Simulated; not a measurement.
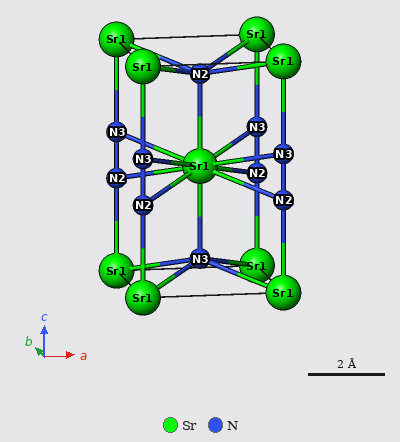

The input geometry (ball-and-stick view of the cell 2 times as large as that of the calculation, set on its symmetry axes, seen at an oblique angle; atoms are numbered from 1 in the order of the input). An atom can appear more than once, as a periodic image. Near neighbours in the periodic cell (some may lie outside the picture): Sr has 10 N at 2.49 to 2.74 Å; N has 1 N at 1.24 Å and 5 Sr at 2.49 to 2.74 Å.

**SrN₂: elastic-constant calculation (part 1 of 2)**

The run: elastic-constant calculation of SrN₂ (3 atoms in the cell). Method and program: DFT, PBEsol, PAW with the program's default frozen-core files, scalar-relativistic; elastic constants from stresses of strained cells, no spin polarisation.

The structure derives from an entry of the Crystallography Open Database. It belongs to a series of runs on one base structure; here: ions clamped, PAW files. Figures and captions count atoms from 1; the log counts them from 0 in places.

The program's output:
```
Engine: dft, x86_64-unknown-linux-gnu
Pseudopotentials: kind: paw
Pseudopotential: Sr, paw, valence charge 10, recommended cutoff 420 eV (normal), Sr.paw
Pseudopotential: N, paw, valence charge 5, recommended cutoff 420 eV (normal), N.paw
Functional definition: PBEsol
  exchange = pbesol_x
  correlation = pbesol_c
Crystal: 3 atoms, lattice volume = 44.188 Å³
Basis set: ecut = 420 eV, 855 PW (Γ)
Bands: 14, of which v1, the nominal top of the filled ones, is band 10 counted from 1 (9 counted from 0)
Symmetry: 16 space group operations
Space group: I4/mmm (ITA 139), of the structure as read, at distance tolerance 3.5e-5 Å
k-points: 163 of 1728
Non-local potential: Sr, projectors of the file, l = 0: 3, l = 1: 2, l = 2: 2
Non-local potential: N, projectors of the file, l = 0: 2, l = 1: 2, l = 2: 1
PAW form: soft (Blöchl's): semilocal exchange-correlation on the pseudo side does not see the compensation charge
PAW frozen core: Sr, regenerated for the run's functional, and the local potential with it (the file was generated under x = pbe(κ = 0.804, μ = 0.2195149727645171), c = pbe(β = 0.06672455060314922))
PAW frozen core: N, regenerated for the run's functional, and the local potential with it (the file was generated under x = pbe(κ = 0.804, μ = 0.2195149727645171), c = pbe(β = 0.06672455060314922))
PAW one-centre angular grid: Sr, 110 points (default); XC on 64 Gauss nodes
PAW one-centre angular grid: N, 110 points (default); XC on 64 Gauss nodes
Initial density: superposition of atomic densities (neutral atoms: chi_scale 0, normalization atom), corrected by the library's trained network
Initial wavefunctions: pseudopotential atomic-orbital guess
Functional: x = pbesol(κ = 0.804, μ = 0.12345679012345678), c = pbesol(β = 0.046)
SCF iter   1: F=—  HF=-4251.061080 eV  |F-HF|=—  |Δ(HF+E_count)|=         —  Δρ=1.04e-2  dr2=4.75e-2  ethr=1.77e-3  ⟨swp⟩=6.2  Hψ=15729  notcnv=0
preconditioner: auto → Kerker (q_TF=auto, 2.391 Å⁻¹)  [metal: Δε(μ)=0.013 eV  Ē_g=15.307 eV  σ=0.100 eV  W_gap=0.03  n_scr=14 (ndim 8)  ℏωp=23.7 eV  f_vac=0.000  D(μ)=1.41/eV (n_scr^D=14)]
SCF iter   2: F=—  HF=-4251.049461 eV  |F-HF|=—  |Δ(HF+E_count)|=   1.16e-2  Δρ=3.31e-3  dr2=5.96e-3  ethr=2.38e-4  ⟨swp⟩=2.3  Hψ=4336  notcnv=0
SCF iter   3: F=—  HF=-4251.048408 eV  |F-HF|=—  |Δ(HF+E_count)|=   1.05e-3  Δρ=8.99e-4  dr2=1.98e-4  ethr=2.98e-5  ⟨swp⟩=2.0  Hψ=3100  notcnv=0
SCF iter   4: F=—  HF=-4251.048482 eV  |F-HF|=—  |Δ(HF+E_count)|=   7.42e-5  Δρ=2.06e-4  dr2=2.94e-5  ethr=9.91e-7  ⟨swp⟩=2.3  Hψ=3764  notcnv=0
SCF iter   5: F=—  HF=-4251.048483 eV  |F-HF|=—  |Δ(HF+E_count)|=   9.15e-7  Δρ=5.49e-5  dr2=1.04e-6  ethr=1.47e-7  ⟨swp⟩=2.0  Hψ=3117  notcnv=0
SCF iter   6: F=—  HF=-4251.048485 eV  |F-HF|=—  |Δ(HF+E_count)|=   2.81e-6  Δρ=1.15e-5  dr2=6.46e-8  ethr=5.18e-9  ⟨swp⟩=2.3  Hψ=3419  notcnv=0
SCF iter   7: F=—  HF=-4251.048485 eV  |F-HF|=—  |Δ(HF+E_count)|=   3.26e-8  Δρ=2.70e-6  dr2=4.10e-9  ethr=3.23e-10  ⟨swp⟩=2.4  Hψ=3680  notcnv=0
SCF iter   8: F=—  HF=-4251.048485 eV  |F-HF|=—  |Δ(HF+E_count)|=  8.91e-11  Δρ=5.84e-7  dr2=1.27e-10  ethr=2.05e-11  ⟨swp⟩=2.3  Hψ=3590  notcnv=0
SCF iter   9: F=—  HF=-4251.048485 eV  |F-HF|=—  |Δ(HF+E_count)|=  9.09e-12  Δρ=1.13e-7  dr2=7.05e-12  ethr=6.35e-13 (applied; sched 1.00e-12)  ⟨swp⟩=2.5  Hψ=3882  notcnv=0
SCF iter  10: F=-4251.048485 eV  HF=-4251.048485 eV  |F-HF|=1.82e-12  |Δ(HF+E_count)|=    0.00e0  Δρ=1.47e-8  dr2=7.21e-14  ethr=1.00e-12  ⟨swp⟩=4.2  Hψ=11149  notcnv=0
SCF 1 converged in 10 iterations: F = -4251.048485 eV  dr2 = 7.21e-14
  greatest PAW one-centre occupation: 0.986 electrons in one spin orbital (limit 2), on the Sr atom at site 0 (counted from 0), in its partial waves of l = 0
Crystal: 3 atoms, lattice volume = 43.968 Å³
Basis set: ecut = 420 eV, 851 PW (Γ)
Symmetry: 8 space group operations
k-points: 280 of 1728
Initial density: handed on by an earlier stage of this run
Initial wavefunctions: those handed on with the density
iter 1 solved again at ethr=4.07e-7 eV; its pass at ethr=3.10e-3 eV (dr2=8.14e-5 eV) is discarded
SCF iter   1: F=—  HF=-4251.048164 eV  |F-HF|=—  |Δ(HF+E_count)|=         —  Δρ=3.54e-4  dr2=3.84e-5  ethr=4.07e-7  ⟨swp⟩=3.1  Hψ=29768  notcnv=0
preconditioner: auto → Kerker (q_TF=auto, 2.393 Å⁻¹)  [metal: Δε(μ)=0.012 eV  Ē_g=15.374 eV  σ=0.100 eV  W_gap=0.03  n_scr=14 (ndim 8)  ℏωp=23.8 eV  f_vac=0.000  D(μ)=1.46/eV (n_scr^D=14)]
SCF iter   2: F=—  HF=-4251.048158 eV  |F-HF|=—  |Δ(HF+E_count)|=   6.26e-6  Δρ=1.87e-4  dr2=1.38e-5  ethr=1.92e-7  ⟨swp⟩=1.0  Hψ=3920  notcnv=0
SCF iter   3: F=—  HF=-4251.048155 eV  |F-HF|=—  |Δ(HF+E_count)|=   2.15e-6  Δρ=4.33e-5  dr2=1.09e-6  ethr=6.91e-8  ⟨swp⟩=2.3  Hψ=6844  notcnv=0
SCF iter   4: F=—  HF=-4251.048157 eV  |F-HF|=—  |Δ(HF+E_count)|=   1.79e-6  Δρ=1.40e-5  dr2=1.05e-7  ethr=5.44e-9  ⟨swp⟩=2.4  Hψ=6083  notcnv=0
SCF iter   5: F=—  HF=-4251.048157 eV  |F-HF|=—  |Δ(HF+E_count)|=   1.84e-8  Δρ=3.86e-6  dr2=6.60e-9  ethr=5.26e-10  ⟨swp⟩=2.3  Hψ=6391  notcnv=0
SCF iter   6: F=—  HF=-4251.048157 eV  |F-HF|=—  |Δ(HF+E_count)|=   7.79e-9  Δρ=8.30e-7  dr2=2.49e-10  ethr=3.30e-11  ⟨swp⟩=2.3  Hψ=6315  notcnv=0
SCF iter   7: F=—  HF=-4251.048157 eV  |F-HF|=—  |Δ(HF+E_count)|=  2.56e-10  Δρ=1.59e-7  dr2=1.61e-11  ethr=1.24e-12  ⟨swp⟩=2.3  Hψ=6608  notcnv=0
SCF iter   8: F=—  HF=-4251.048157 eV  |F-HF|=—  |Δ(HF+E_count)|=  5.46e-12  Δρ=5.46e-8  dr2=2.23e-12  ethr=8.07e-14 (applied; sched 1.00e-12)  ⟨swp⟩=2.5  Hψ=6513  notcnv=0
SCF iter   9: F=-4251.048157 eV  HF=-4251.048157 eV  |F-HF|=0.00e0  |Δ(HF+E_count)|=  9.09e-13  Δρ=1.35e-8  dr2=7.99e-14  ethr=1.00e-12  ⟨swp⟩=3.8  Hψ=17755  notcnv=0
SCF 2 converged in 9 iterations: F = -4251.048157 eV  dr2 = 7.99e-14
Crystal: 3 atoms, lattice volume = 44.409 Å³
Basis set: ecut = 420 eV, 867 PW (Γ)
iter 1 solved again at ethr=2.57e-10 eV; its pass at ethr=3.10e-3 eV (dr2=5.15e-8 eV) is discarded
SCF iter   1: F=—  HF=-4251.048134 eV  |F-HF|=—  |Δ(HF+E_count)|=         —  Δρ=1.66e-5  dr2=4.96e-8  ethr=2.57e-10  ⟨swp⟩=4.2  Hψ=31887  notcnv=0
preconditioner: auto → Kerker (q_TF=auto, 2.389 Å⁻¹)  [metal: Δε(μ)=0.011 eV  Ē_g=15.337 eV  σ=0.100 eV  W_gap=0.03  n_scr=14 (ndim 8)  ℏωp=23.6 eV  f_vac=0.000  D(μ)=1.47/eV (n_scr^D=14)]
SCF iter   2: F=—  HF=-4251.048134 eV  |F-HF|=—  |Δ(HF+E_count)|=   2.04e-7  Δρ=7.88e-6  dr2=1.26e-8  ethr=2.48e-10  ⟨swp⟩=2.3  Hψ=5105  notcnv=0
SCF iter   3: F=—  HF=-4251.048134 eV  |F-HF|=—  |Δ(HF+E_count)|=   7.03e-8  Δρ=1.71e-6  dr2=1.93e-9  ethr=6.29e-11  ⟨swp⟩=2.3  Hψ=5191  notcnv=0
SCF iter   4: F=—  HF=-4251.048134 eV  |F-HF|=—  |Δ(HF+E_count)|=  5.63e-10  Δρ=6.03e-7  dr2=1.71e-10  ethr=9.67e-12  ⟨swp⟩=2.2  Hψ=6256  notcnv=0
SCF iter   5: F=—  HF=-4251.048134 eV  |F-HF|=—  |Δ(HF+E_count)|=  2.57e-10  Δρ=1.21e-7  dr2=5.44e-12  ethr=8.56e-13 (applied; sched 1.00e-12)  ⟨swp⟩=2.5  Hψ=6647  notcnv=0
SCF iter   6: F=—  HF=-4251.048134 eV  |F-HF|=—  |Δ(HF+E_count)|=  5.46e-12  Δρ=1.91e-8  dr2=1.46e-13  ethr=2.72e-14 (applied; sched 1.00e-12)  ⟨swp⟩=2.1  Hψ=6240  notcnv=0
SCF iter   7: F=-4251.048134 eV  HF=-4251.048134 eV  |F-HF|=0.00e0  |Δ(HF+E_count)|=  3.64e-12  Δρ=4.55e-9  dr2=1.22e-14  ethr=1.00e-12  ⟨swp⟩=5.0  Hψ=14524  notcnv=0
SCF 3 converged in 7 iterations: F = -4251.048134 eV  dr2 = 1.22e-14
Basis set: ecut = 420 eV, 847 PW (Γ)
iter 1 solved again at ethr=2.16e-6 eV; its pass at ethr=3.10e-3 eV (dr2=4.33e-4 eV) is discarded
SCF iter   1: F=—  HF=-4251.046809 eV  |F-HF|=—  |Δ(HF+E_count)|=         —  Δρ=1.35e-3  dr2=5.12e-4  ethr=2.16e-6  ⟨swp⟩=3.3  Hψ=16600  notcnv=0
preconditioner: auto → Kerker (q_TF=auto, 2.393 Å⁻¹)  [metal: Δε(μ)=0.015 eV  Ē_g=15.395 eV  σ=0.100 eV  W_gap=0.04  n_scr=14 (ndim 8)  ℏωp=23.8 eV  f_vac=0.000  D(μ)=1.45/eV (n_scr^D=14)]
SCF iter   2: F=—  HF=-4251.046683 eV  |F-HF|=—  |Δ(HF+E_count)|=   1.26e-4  Δρ=7.28e-4  dr2=1.82e-4  ethr=2.16e-6  ⟨swp⟩=2.1  Hψ=3725  notcnv=0
SCF iter   3: F=—  HF=-4251.046615 eV  |F-HF|=—  |Δ(HF+E_count)|=   6.76e-5  Δρ=1.49e-4  dr2=1.43e-5  ethr=9.12e-7  ⟨swp⟩=3.0  Hψ=3942  notcnv=0
SCF iter   4: F=—  HF=-4251.046613 eV  |F-HF|=—  |Δ(HF+E_count)|=   2.21e-6  Δρ=5.46e-5  dr2=1.31e-6  ethr=7.17e-8  ⟨swp⟩=3.0  Hψ=4076  notcnv=0
SCF iter   5: F=—  HF=-4251.046612 eV  |F-HF|=—  |Δ(HF+E_count)|=   1.08e-6  Δρ=9.19e-6  dr2=3.78e-8  ethr=6.55e-9  ⟨swp⟩=2.7  Hψ=4061  notcnv=0
SCF iter   6: F=—  HF=-4251.046612 eV  |F-HF|=—  |Δ(HF+E_count)|=   3.63e-8  Δρ=1.59e-6  dr2=9.31e-10  ethr=1.89e-10  ⟨swp⟩=2.3  Hψ=3655  notcnv=0
SCF iter   7: F=—  HF=-4251.046612 eV  |F-HF|=—  |Δ(HF+E_count)|=  6.28e-10  Δρ=3.27e-7  dr2=4.43e-11  ethr=4.65e-12  ⟨swp⟩=2.4  Hψ=3746  notcnv=0
SCF iter   8: F=—  HF=-4251.046612 eV  |F-HF|=—  |Δ(HF+E_count)|=  1.46e-11  Δρ=7.31e-8  dr2=3.00e-12  ethr=2.21e-13 (applied; sched 1.00e-12)  ⟨swp⟩=2.4  Hψ=3753  notcnv=0
SCF iter   9: F=—  HF=-4251.046612 eV  |F-HF|=—  |Δ(HF+E_count)|=  1.82e-12  Δρ=1.77e-8  dr2=1.45e-13  ethr=1.50e-14 (applied; sched 1.00e-12)  ⟨swp⟩=2.8  Hψ=3871  notcnv=0
SCF iter  10: F=-4251.046612 eV  HF=-4251.046612 eV  |F-HF|=0.00e0  |Δ(HF+E_count)|=    0.00e0  Δρ=3.11e-9  dr2=2.88e-15  ethr=1.00e-12  ⟨swp⟩=4.2  Hψ=7868  notcnv=0
SCF 4 converged in 10 iterations: F = -4251.046612 eV  dr2 = 2.88e-15
iter 1 solved again at ethr=1.42e-9 eV; its pass at ethr=3.10e-3 eV (dr2=2.83e-7 eV) is discarded
SCF iter   1: F=—  HF=-4251.046633 eV  |F-HF|=—  |Δ(HF+E_count)|=         —  Δρ=3.57e-5  dr2=3.17e-7  ethr=1.42e-9  ⟨swp⟩=4.1  Hψ=17980  notcnv=0
preconditioner: auto → Kerker (q_TF=auto, 2.389 Å⁻¹)  [metal: Δε(μ)=0.021 eV  Ē_g=15.322 eV  σ=0.100 eV  W_gap=0.05  n_scr=14 (ndim 8)  ℏωp=23.6 eV  f_vac=0.000  D(μ)=1.49/eV (n_scr^D=14)]
SCF iter   2: F=—  HF=-4251.046634 eV  |F-HF|=—  |Δ(HF+E_count)|=   1.15e-7  Δρ=1.72e-5  dr2=5.81e-8  ethr=1.42e-9  ⟨swp⟩=2.1  Hψ=3097  notcnv=0
SCF iter   3: F=—  HF=-4251.046634 eV  |F-HF|=—  |Δ(HF+E_count)|=   4.48e-8  Δρ=3.53e-6  dr2=4.20e-9  ethr=2.91e-10  ⟨swp⟩=2.1  Hψ=3528  notcnv=0
SCF iter   4: F=—  HF=-4251.046634 eV  |F-HF|=—  |Δ(HF+E_count)|=  3.46e-11  Δρ=7.93e-7  dr2=3.67e-10  ethr=2.10e-11  ⟨swp⟩=2.9  Hψ=3869  notcnv=0
SCF iter   5: F=—  HF=-4251.046634 eV  |F-HF|=—  |Δ(HF+E_count)|=  4.55e-11  Δρ=1.39e-7  dr2=8.55e-12  ethr=1.83e-12  ⟨swp⟩=2.5  Hψ=3808  notcnv=0
SCF iter   6: F=—  HF=-4251.046634 eV  |F-HF|=—  |Δ(HF+E_count)|=  5.46e-12  Δρ=3.98e-8  dr2=6.03e-13  ethr=4.27e-14 (applied; sched 1.00e-12)  ⟨swp⟩=2.6  Hψ=4054  notcnv=0
SCF iter   7: F=-4251.046634 eV  HF=-4251.046634 eV  |F-HF|=9.09e-13  |Δ(HF+E_count)|=    0.00e0  Δρ=9.73e-9  dr2=3.90e-14  ethr=1.00e-12  ⟨swp⟩=5.0  Hψ=8922  notcnv=0
SCF 5 converged in 7 iterations: F = -4251.046634 eV  dr2 = 3.90e-14
Basis set: ecut = 420 eV, 853 PW (Γ)
Symmetry: 4 space group operations
k-points: 476 of 1728
iter 1 solved again at ethr=3.87e-7 eV; its pass at ethr=3.10e-3 eV (dr2=7.74e-5 eV) is discarded
```

Run time: the PBEsol elastic-constant run behind this (3 atoms in its input) took 14 s of wall time on 2 threads of AMD EPYC 9R45 (Zen 5), with a peak memory of 0.58 GiB. The command was `dft run input.yaml --threads 2 --pin off --max-ram 5120MiB --backend cpu --events-out ev --progress --plain --runs-dir out`. The host was shared, so the time is rough. The program was a development build.
